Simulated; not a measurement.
# Magnons of NiPt

NiPt in the trigonal space group R3̄m, with a = 2.707 Å and c = 12.689 Å. Magnons computed with PBEsol, from exchange couplings between the atomic moments.

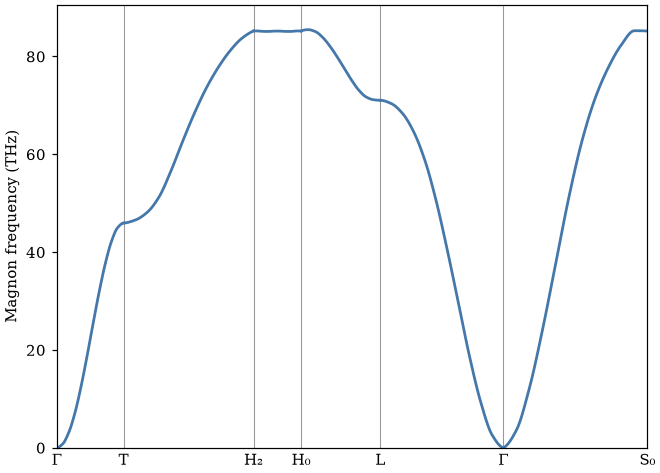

The order computed is ferromagnetic, with moments of 0.79 μB on Ni. Of the magnetic orders that were compared for this material it has the lowest energy; the real crystal may still order differently. The one branch reaches up to 85.48 THz, between H₀ and L, about 9 % of the way from H₀. From Γ towards T the energy starts as the square of the wavevector, as it should in a ferromagnet. The calculation is adiabatic: no gap from magnetic anisotropy, and no damping, which in a metal can wash out the upper branches.

The run says nothing on whether this crystal structure is the stable one.

Cost of the run (SCF, exchange couplings and bands, from a saved state, PBEsol, spin-polarised, NiPt, 2 atoms, k-mesh 18×18×18, cutoff 420 eV): 22 min of wall time on 4 threads of Intel Xeon Platinum 8488C (Sapphire Rapids), shared host. The earlier runs whose files it reads are not counted.
